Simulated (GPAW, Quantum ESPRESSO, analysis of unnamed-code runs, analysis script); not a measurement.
# Li2O (Fm-3m):H_i, transition levels from a 81-atom cell (GPAW)

Aim: transition levels and formation energies of H_i in Li2O (Fm-3m), from a cell of 81 host atoms with 1 H put in.

Main program and level: GPAW 26.7.0; GPAW plane-wave PAW DFT, PBEsol.

### Step 1. The starting structure

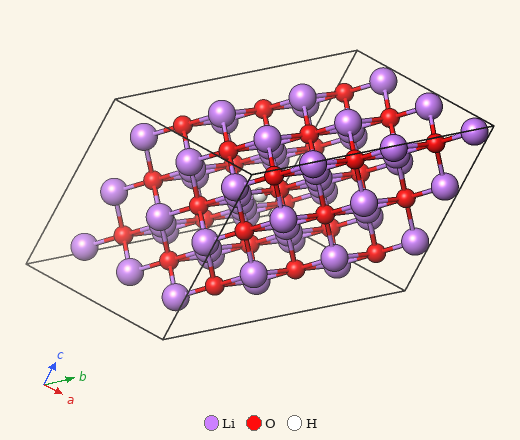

Start, viewed slightly off an axis; lithium purple, oxygen red, hydrogen white.

The cell holds 82 atoms: 54 Li, 27 O and 1 H. Cell: a = 9.719 Å, b = 9.719 Å, c = 9.719 Å, α = 60.0°, β = 60.0°, γ = 60.0°. It derives from Li2O (space group Fm-3m). Nearest the centre at fractional (0.625, 0.292, 0.625): H82 at 0.00 Å, O72 at 0.99 Å, Li31 at 0.99 Å, Li44 at 1.90 Å, Li68 at 1.90 Å, Li62 at 1.90 Å, Li40 at 2.50 Å, Li34 at 2.50 Å.

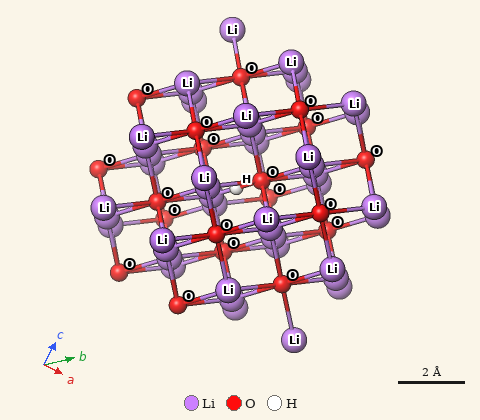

The atoms within 5 Å of the centre.

Coordinates:

```xyz
82
Lattice="0.0000 6.8726 6.8726 6.8726 0.0000 6.8726 6.8726 6.8726 0.0000" Properties=species:S:1:pos:R:3 pbc="T T T"
Li    3.4363    3.4363    3.4363
Li    1.1454    1.1454    1.1454
O     0.0000    0.0000    0.0000
Li    5.7272    5.7272    3.4363
Li    3.4363    3.4363    1.1454
O     2.2909    2.2909    0.0000
Li    8.0180    8.0180    3.4363
Li    5.7272    5.7272    1.1454
O     4.5817    4.5817    0.0000
Li    5.7272    3.4363    5.7272
Li    3.4363    1.1454    3.4363
O     2.2909    0.0000    2.2909
Li    8.0180    5.7272    5.7272
Li    5.7272    3.4363    3.4363
O     4.5817    2.2909    2.2909
Li   10.3089    8.0180    5.7272
Li    8.0180    5.7272    3.4363
O     6.8726    4.5817    2.2909
Li    8.0180    3.4363    8.0180
Li    5.7272    1.1454    5.7272
O     4.5817    0.0000    4.5817
Li   10.3089    5.7272    8.0180
Li    8.0180    3.4363    5.7272
O     6.8726    2.2909    4.5817
Li   12.5997    8.0180    8.0180
Li   10.3089    5.7272    5.7272
O     9.1634    4.5817    4.5817
Li    3.4363    5.7272    5.7272
Li    1.1454    3.4363    3.4363
O     0.0000    2.2909    2.2909
Li    5.7272    8.0180    5.7272
Li    3.4363    5.7272    3.4363
O     2.2909    4.5817    2.2909
Li    8.0180   10.3089    5.7272
Li    5.7272    8.0180    3.4363
O     4.5817    6.8726    2.2909
Li    5.7272    5.7272    8.0180
Li    3.4363    3.4363    5.7272
O     2.2909    2.2909    4.5817
Li    8.0180    8.0180    8.0180
Li    5.7272    5.7272    5.7272
O     4.5817    4.5817    4.5817
Li   10.3089   10.3089    8.0180
Li    8.0180    8.0180    5.7272
O     6.8726    6.8726    4.5817
Li    8.0180    5.7272   10.3089
Li    5.7272    3.4363    8.0180
O     4.5817    2.2909    6.8726
Li   10.3089    8.0180   10.3089
Li    8.0180    5.7272    8.0180
O     6.8726    4.5817    6.8726
Li   12.5997   10.3089   10.3089
Li   10.3089    8.0180    8.0180
O     9.1634    6.8726    6.8726
Li    3.4363    8.0180    8.0180
Li    1.1454    5.7272    5.7272
O     0.0000    4.5817    4.5817
Li    5.7272   10.3089    8.0180
Li    3.4363    8.0180    5.7272
O     2.2909    6.8726    4.5817
Li    8.0180   12.5997    8.0180
Li    5.7272   10.3089    5.7272
O     4.5817    9.1634    4.5817
Li    5.7272    8.0180   10.3089
Li    3.4363    5.7272    8.0180
O     2.2909    4.5817    6.8726
Li    8.0180   10.3089   10.3089
Li    5.7272    8.0180    8.0180
O     4.5817    6.8726    6.8726
Li   10.3089   12.5997   10.3089
Li    8.0180   10.3089    8.0180
O     6.8726    9.1634    6.8726
Li    8.0180    8.0180   12.5997
Li    5.7272    5.7272   10.3089
O     4.5817    4.5817    9.1634
Li   10.3089   10.3089   12.5997
Li    8.0180    8.0180   10.3089
O     6.8726    6.8726    9.1634
Li   12.5997   12.5997   12.5997
Li   10.3089   10.3089   10.3089
O     9.1634    9.1634    9.1634
H     6.2999    8.5907    6.2999
```

The host's dielectric constants go in as inputs: 2.94 for the electrons alone, 7.43 with the ions, from a response run on this crystal (DFPT, PBEsol, ph.x of Quantum ESPRESSO) at that run's own cell.

The cell's shortest repeat is 9.7 Å.

### Step 2. GPAW: the charge states

Each charge needs its own total energy at its own relaxed structure. The first state starts from small random displacements of the atoms near the defect, and the others from the structure of a charge already relaxed. A uniform background keeps charged cells neutral.

Method: GPAW plane-wave PAW DFT, PBEsol. One state in full; the table below says how the others differ.

run.py reads:

```python
import numpy as np
from ase.io import read, write
from ase.parallel import parprint, world
from gpaw import GPAW, PW
from gpaw import setup_paths
from ase.optimize import BFGS

setup_paths.insert(0, '.')
atoms = read('POSCAR')
calc = GPAW(mode=PW(550),
            xc='PBEsol',
            kpts=[[0.25, 0.25, 0.25]],
            charge=-1,
            occupations={'name': 'fermi-dirac', 'width': 0.001},
            nbands=117,
            convergence={'density': 1e-05, 'forces': 0.001},
            maxiter=150,
            symmetry='off',
            txt='gpaw.txt')
atoms.calc = calc
opt = BFGS(atoms, trajectory='relax.traj', logfile='-')
done = opt.run(fmax=0.02, steps=80)
parprint('Converged:', done)
energy = atoms.get_potential_energy()
forces = atoms.get_forces()
parprint(f'Energy: {energy:.6f} eV, largest force {np.linalg.norm(forces, axis=1).max():.4f} eV/A')
calc.write('gs.gpw')
write('final.xyz', atoms)
for s in range(calc.get_number_of_spins()):
    parprint('Levels (eV), spin', s, calc.get_eigenvalues(kpt=0, spin=s)[-16:].round(3))
field = calc.get_electrostatic_potential()
if world.rank == 0:
    np.save('potential.npy', field)
field = calc.get_pseudo_density()
if world.rank == 0:
    np.save('density.npy', field)
```

POSCAR reads:

```
Li O  Li O  Li O  Li O  Li O  Li O  Li O  Li O  Li O  Li O  Li O  Li O  Li O  Li O  Li O  Li O  Li O  Li O  Li O  Li O  Li O  Li O  Li O  Li O  Li O  Li O  Li O  H 
 1.0000000000000000
     0.0000000000000000    6.8725859230957198    6.8725859230957198
     6.8725859230957198    0.0000000000000000    6.8725859230957198
     6.8725859230957198    6.8725859230957198    0.0000000000000000
 Li  O   Li  O   Li  O   Li  O   Li  O   Li  O   Li  O   Li  O   Li  O   Li  O   Li  O   Li  O   Li  O   Li  O   Li  O   Li  O   Li  O   Li  O   Li  O   Li  O   Li  O   Li  O   Li  O   Li  O   Li  O   Li  O   Li  O   H  
   2   1   2   1   2   1   2   1   2   1   2   1   2   1   2   1   2   1   2   1   2   1   2   1   2   1   2   1   2   1   2   1   2   1   2   1   2   1   2   1   2   1   2   1   2   1   2   1   2   1   2   1   2   1   1
Direct
  0.2499999999000000  0.2499999999000000  0.2499999999000000
  0.0833333335333333  0.0833333335333333  0.0833333335333333
[... 28 atom lines left out ...]
  0.5820782666983317  0.2560527193052616  0.5796675446746899
[... 2 atom lines left out ...]
  0.5798441292917252  0.2462977431976892  0.9194910588141605
[... 5 atom lines left out ...]
  0.5855983744761620  0.5772729854362880  0.5838400653031841
[... 3 atom lines left out ...]
  0.4223227622236471  0.4153169259311052  0.7456282460466443
  0.3360029903862411  0.3322329918163975  0.6612258017016719
[... 12 atom lines left out ...]
  0.9151426850794472  0.2447452837036610  0.5868221651458126
[... 3 atom lines left out ...]
  0.7509084636019902  0.0802305612184945  0.7555731868943398
  0.6713027204843570  0.0008451329762205  0.6667279278073182
[... 4 atom lines left out ...]
  0.7463794603449481  0.4227290636245878  0.4156548208429842
  0.6684790440546434  0.3372529462820282  0.3334551293816683
[... 2 atom lines left out ...]
  0.6707244342420259  0.3342132694734284  0.6607700237938966
[... 9 atom lines left out ...]
  0.6301712024122098  0.2894090036328159  0.6264456771216202
```

On the command line:

```bash
> gpaw-setup -f PBEsol H Li O
> OMP_NUM_THREADS=1 mpirun -n 4 gpaw python run.py > stdout
```

Output:

```text
[shortened: banners, details of potentials and solvers, and blank lines are left out]
Input parameters:
  mode=PW(ecut=550.0),
  charge=-1,
  convergence={'density': 1e-05, 'forces': 0.001},
  kpts=KPoints(kpts=array([[0.25, 0.25, 0.25]])),
  maxiter=150,
  nbands=117,
  occupations=Occupations(name='fermi-dirac', width=0.001),
  symmetry=Symmetry(point_group=False, time_reversal=False),
  xc=XC(name='PBEsol')
Atoms  # Å, Bohr magnetons
|    | symbol |         x |         y |         z |    initial magnetic moments |
|  0 |     Li |  3.436293 |  3.436293 |  3.436293 | ( 0.0000,  0.0000,  0.0000) |
[...]
Unit cell  # Å
| periodic |        x |        y |        z |  lengths |    angles |
|      yes | 0.000000 | 6.872586 | 6.872586 | 9.719304 | 60.000000 |
|      yes | 6.872586 | 0.000000 | 6.872586 | 9.719304 | 60.000000 |
|      yes | 6.872586 | 6.872586 | 0.000000 | 9.719304 | 60.000000 |
Number of symmetries: 1
|   | kind |            matrix            |
| 0 |  E   |  1, 0, 0,  0, 1, 0,  0, 0, 1 |
BZ-sampling:
  Number of BZ points: 1
  Number of IBZ points: 1
K-points  # in reciprocal-cell coordinates
|   |                                coordinates |     weight |
| 0 | (  0.25000000,   0.25000000,   0.25000000) | 1.00000000 |
Plane wave coefficients: 19032
Cutoff: 550.0 eV
Spin-components: 1 (collinear spins)
Bands:           117
Projectors:      408
Spin-degeneracy: 2
Datatype:        complex128
Density:
  Valence electrons: 217.0
  Components: 1
  Grid points: [54 54 54]
  Charge: -1.0  # |e|
Potential:
  Grid points: [54 54 54]
species:
  Li:
    valence: 1
[...]
Entropy:          -0.000000
[...]
Free energy:    -391.329328
  Extrapolated:   -391.329328
[...]
Fermi level: 6.618
[...]
| band index |      eig [eV] | occ [0-2] |
[...]
Gap: 0.866 eV
[...]
Forces  # eV/Ang
|        x |        y |        z |
[...]
SCF iterations
|iter     | |      energy | eigst |  dens |force |
[...]
Converged in 7 steps
[...]
Energy contributions relative to reference atoms: (reference = -65785.288848)
Energy contributions:
  Kinetic:         465.239607
  Coulomb:        -401.017663
  Zero:              3.267527
  External:          0.000000
  Xc:             -462.758684
  Entropy:          -0.000000
[...]
Free energy:    -395.269214
  Extrapolated:   -395.269214
[...]
Fermi level: 6.618
[...]
| band index |      eig [eV] | occ [0-2] |
[...]
Gap: 3.725 eV
[...]
Forces  # eV/Ang
|        x |        y |        z |
[...]
SCF iterations
|iter     | |      energy | eigst |  dens |force |
[...]
Converged in 7 steps
[...]
Energy contributions relative to reference atoms: (reference = -65785.288848)
Energy contributions:
  Kinetic:         465.276059
  Coulomb:        -401.046977
  Zero:              3.267459
  External:          0.000000
  Xc:             -462.766645
  Entropy:          -0.000000
[...]
Free energy:    -395.270104
  Extrapolated:   -395.270104
[...]
Fermi level: 6.618
[...]
| band index |      eig [eV] | occ [0-2] |
|          0 |       -14.114 |     2.000 |
[...]
Gap: 3.737 eV
[...]
Forces  # eV/Ang
|        x |        y |        z |
|  0.00098 | -0.00122 | -0.00274 |  # Li   0
[key lines of the parts left out:]
dipole moment: (-10.748458, -117.893825, -236.383767)  # |e|*Ang
```

Run time: 34 min. Hardware: 4 MPI ranks of Arm Neoverse V1, shared host; peak memory 1.8 GiB; 2.3 h of CPU time.

The runs, on 4 MPI ranks of Arm Neoverse V1, shared host:

```csv
charge,moment held (μB),k-points,occupations,outcome,force calls,largest force component (eV/Å),time
−1,no spin,"one point at (¼, ¼, ¼)",0.001 eV wide,converged,51,0.016,34 min
+1,no spin,"one point at (¼, ¼, ¼)",0.001 eV wide,converged,10,0.015,12 min
0,1,"one point at (¼, ¼, ¼)",0.001 eV wide,converged,7,0.011,9.6 min
```

### Step 3. Corrections and levels

A charged cell interacts with its periodic copies and the background. The energy of a point charge, screened by the host's static dielectric constant, removes the leading part. The potential at far atoms (Gaussian weight of 0.7 Å), less the host's and less the model's, gives a shift, which enters times the charge.

The host is the defect-free supercell at the same k-points; band edges come from the unit cell, dense mesh. Chemical potentials: H (H2 molecule), Li (bcc) and O (O2 molecule), in the same program.

GPAW, by state, in eV:

```csv
charge,moment (μB),"energy over the host, electrons at the valence top",point-charge term,shift at far sites,its spread,correction
−1,0,0.703,0.323,0.084,0.046,0.240
+1,0,-2.267,0.323,-0.053,0.035,0.271
0,1,-1.172,0.000,0.019,0.004,0.000
```

Potentials at atomic sites for charge −1, some of the atoms:

```csv
atom,"distance from the model charge, at the starting site (Å)",potential less the host's (eV),point-charge model (eV)
Li31,0.965,0.169,1.369
Li34,2.428,0.168,0.189
O45,2.580,0.089,0.147
Li52,3.289,0.171,0.011
O9,3.392,0.034,-0.002
O57,3.484,0.084,-0.014
Li79,4.079,0.010,-0.075
O51,4.098,-0.036,-0.077
Li64,4.112,-0.093,-0.078
Li38,4.389,0.010,-0.087
Li14,4.422,-0.093,-0.089
O42,4.688,-0.040,-0.097
Li26,4.955,-0.073,-0.089
O75,5.202,0.038,-0.101
Li22,5.222,-0.084,-0.101
Li23,5.463,-0.093,-0.121
Li20,6.339,-0.091,-0.148
```

Levels between the charges obtained, the lowest state of each, in eV from the valence top:

```csv
level,corrected,uncorrected
(+1/0),0.825,1.096
(0/−1),2.114,1.874
```

Limit set by the element alone; other compounds of these elements are not counted. Chemical potentials from the elements' reference states: Li 0.00 eV, O -5.58 eV, H 0.00 eV. Formation energy by charge state (Li-rich; gap 4.87 eV):

```csv
charge,at valence top (eV),at conduction bottom (eV),correction included (eV)
+1,1.37,6.24,0.27
0,2.19,2.19,0.00
−1,4.30,-0.57,0.24
```

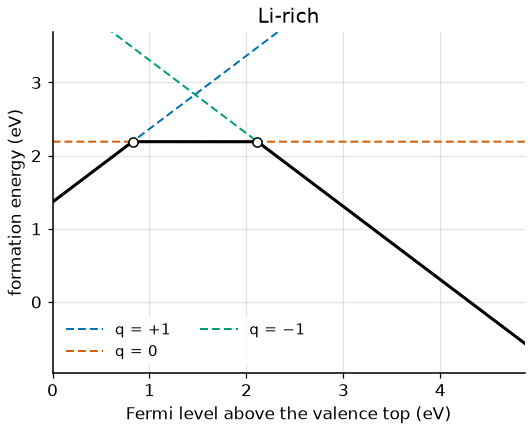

Formation energy against Fermi level; the thick line follows the lowest charge state and circles mark the transition levels.

Limit set by the element alone; other compounds of these elements are not counted. Chemical potentials from the elements' reference states: O 0.00 eV, Li -2.79 eV, H 0.00 eV. Formation energy by charge state (O-rich; gap 4.87 eV):

```csv
charge,at valence top (eV),at conduction bottom (eV),correction included (eV)
+1,1.37,6.24,0.27
0,2.19,2.19,0.00
−1,4.30,-0.57,0.24
```

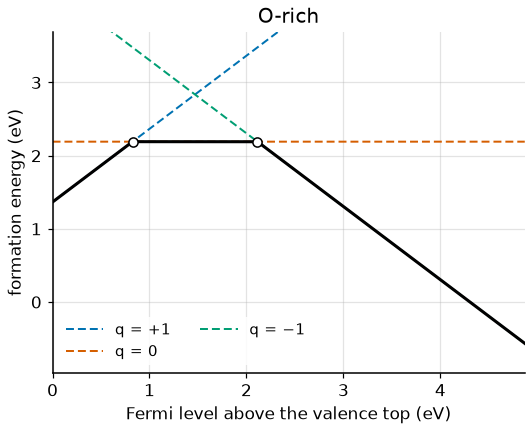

Formation energy against Fermi level; the thick line follows the lowest charge state and circles mark the transition levels.

### Step 4. Summary of results

```yaml
gap_of_the_host: 4.87 eV
level_plus_1_over_0: 0.83 eV above the valence top
level_0_minus_1: 2.11 eV above the valence top
formation_energy_at_charge_plus_1_fermi_level_at_the_valence_top_the_exchanged_atoms_from_their_elements: 1.37 eV
formation_energy_at_charge_0_fermi_level_at_the_valence_top_the_exchanged_atoms_from_their_elements: 2.19 eV
formation_energy_at_charge_minus_1_fermi_level_at_the_valence_top_the_exchanged_atoms_from_their_elements: 4.30 eV
```

In words: With GPAW, H_i has (+1/0) at 0.83 and (0/−1) at 2.11 eV above the valence top, in a gap of 4.87 eV (charges −1 to +1 were run). The largest correction, 0.271 eV at charge +1, is 0.323 eV from the point charge and -0.053 eV from the shift. The largest move off an ideal site is 1.9 Å at charge +1 and 1.9 Å at −1; each charge was relaxed from one start, so a lower structure may have been missed. The added atom ends up to 1.9 Å from its starting site, where the model charge stands; other sites weren't tried, so a charge may sit in a place that isn't its lowest. Under Li-rich conditions the lowest formation energy of the charges run is negative for Fermi levels from 4.31 to 4.87 eV. Under O-rich conditions the lowest formation energy of the charges run is negative for Fermi levels from 4.31 to 4.87 eV. The foreign element is taken from its own standard phase; compounds that it forms with the host's elements would lower its chemical potential, for oxides and fluorides by several eV, and raise these energies as much. The elemental reference is the H2 molecule, taken at 0 K, with no correction of the binding and no zero-point energy. Keep in mind: one k-point off the zone centre stands for the whole zone; PBEsol makes the gap too small and tends to spread out bound carriers.

[Logs are printed without paths, hosts, clocks, repeated set-up lines and the standing remarks that a program may print on its own settings, such as how far it seeks lower states.]

[Hosts, paths, dates, database ids (printed as entryN), source tags and the programs' standing remarks are cut or masked in the printed files.]

[Where a table of states has a column of steps, it counts the stored structures, which are thinned; the runs took as many ionic steps or more.]

[For some hosts the program warned that the k-mesh of the response run may be too coarse for force constants and the static dielectric constant; such warnings are not shown here.]

[This study's Quantum ESPRESSO runs used version 7.5.]
